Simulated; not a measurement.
Single-point calculation, with input and output: CB2 (charge −1)

System: CB2, charge −1, multiplicity 2.
Method: UKS PBE0-D4/def2-TZVPD.

The geometry comes from this level: PBE0-D4/def2-TZVPD.

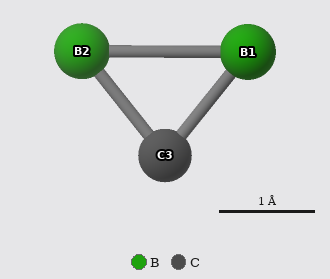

Figure 1. The structure as given in the input (ball-and-stick view, seen on its broad side; atoms are numbered from 1 in the order of the input). Bond lengths as drawn: B–B 1.75 Å and B–C 1.40 Å.

### Key numbers

```tsv
quantity	value
outcome	converged
total energy	−2382.1703 eV
mean-field energy	−2382.1173 eV
dispersion energy	−0.0530 eV
⟨S²⟩	0.776
SCF solution under orbital rotations	stable
HOMO (either spin)	−0.46 eV
LUMO (either spin)	2.61 eV
hardware	4 threads of Arm Neoverse V2, 23 GiB of memory available, shared host
wall time	1.1 s (CPU time 3.6 s)
peak memory	0.15 GiB
```

### Input
```yaml
crystal:
  periodic: [false, false, false]
  atoms:
    - {symbol: B, position_ang: [0.809316, -0.142067, 0.474073]}
    - {symbol: B, position_ang: [-0.309624, 0.657588, -0.609619]}
    - {symbol: C, position_ang: [-0.499692, -0.515521, 0.135545]}
basis:
  gaussian: {orbitals: def2-TZVPD, initial_orbitals: start.molden}
total_charge: -1
magnetization: {spin_polarized: true, initial_magnetization: 1}
hamiltonian: {xc: pbe0, dispersion: d4}
output: {orbitals: {seedname: orbitals}}
```

Run as:
```bash
dft run in.yaml --threads 4 --pin off --events-out ev --progress --plain --max-ram 3916MiB
```

### Log
```
Functional definition: PBE0
  name "PBE0"
  cite "Adamo & Barone, J. Chem. Phys. 110, 6158 (1999) doi:10.1063/1.478522"
  cite "Perdew, Burke & Ernzerhof, Phys. Rev. Lett. 77, 3865 (1996) doi:10.1103/PhysRevLett.77.3865"
  parent pbe
  parameter a = 0.25
  parameter kappa = 0.804
  parameter beta = 0.06672455060314922
  exchange = (1 - a)*pbe_x(kappa = kappa, mu = beta*pi^2/3) + a*exact_x
  correlation = pbe_c(beta = beta)
504 factors; their error is unknown
mean field evaluation 1: about -2382.1104 eV, gradient 9.4e-2 eV
mean field evaluation 2: about -2382.1173 eV, gradient 1.4e-4 eV
mean field evaluation 4: about -2382.1173 eV, gradient 1.8e-5 eV
mean field evaluation 8: about -2382.0929 eV, gradient 1.3e0 eV
mean field evaluation 16: about -2382.1173 eV, gradient 7.3e-3 eV
mean field evaluation 32: about -2381.8337 eV, gradient 1.8e0 eV
mean field -2382.11727093 eV, -87.5411950495 hartree, gradient 1.1e-5 eV, S^2 0.776198; 4 other end points of the search recorded, 0 dependent functions left out
reference -2382.11729632 eV, -87.5411959826 hartree; 9, 8 occupied and 102, 103 virtual orbitals, 504 factors
Total energy: -2382.17033409 eV, -87.5431450847 hartree
```

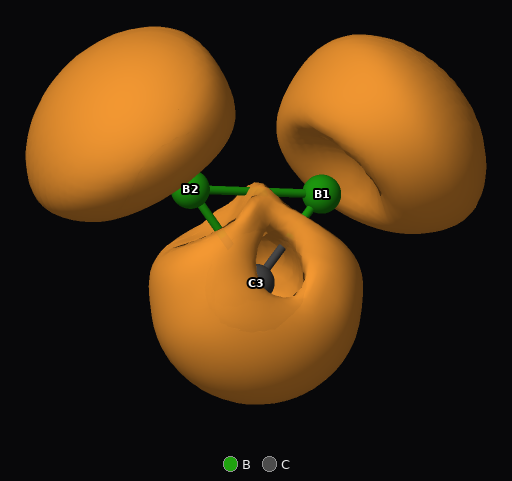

Figure 2. Isosurface of the electron localisation function at 0.75 (orange), seen at a tilt. Only the valence region is drawn (cores and ρ < 0.01 e/Å³ removed).

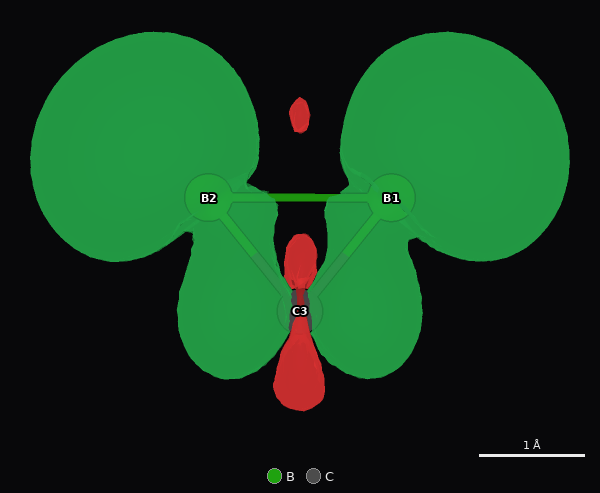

Figure 3. Isosurfaces of the spin density (α minus β) at +0.015 (green) and −0.015 e/Å³ (red), seen face on. The unpaired spin (1 electron) lies mostly on B1 (about 0.4), B2 (about 0.4) and C3 (about 0.1), in electrons by Hirshfeld's partition.

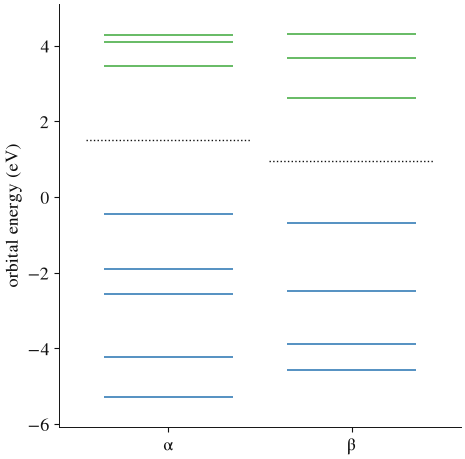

Figure 4. Orbital energies near the frontier for α and β spins; the dotted line parts filled from empty levels, and levels within 0.02 eV of each other stand side by side. α: highest filled −0.46 eV, lowest empty 3.48 eV, 3.94 eV apart; β: highest filled −0.70 eV, lowest empty 2.61 eV, 3.31 eV apart.
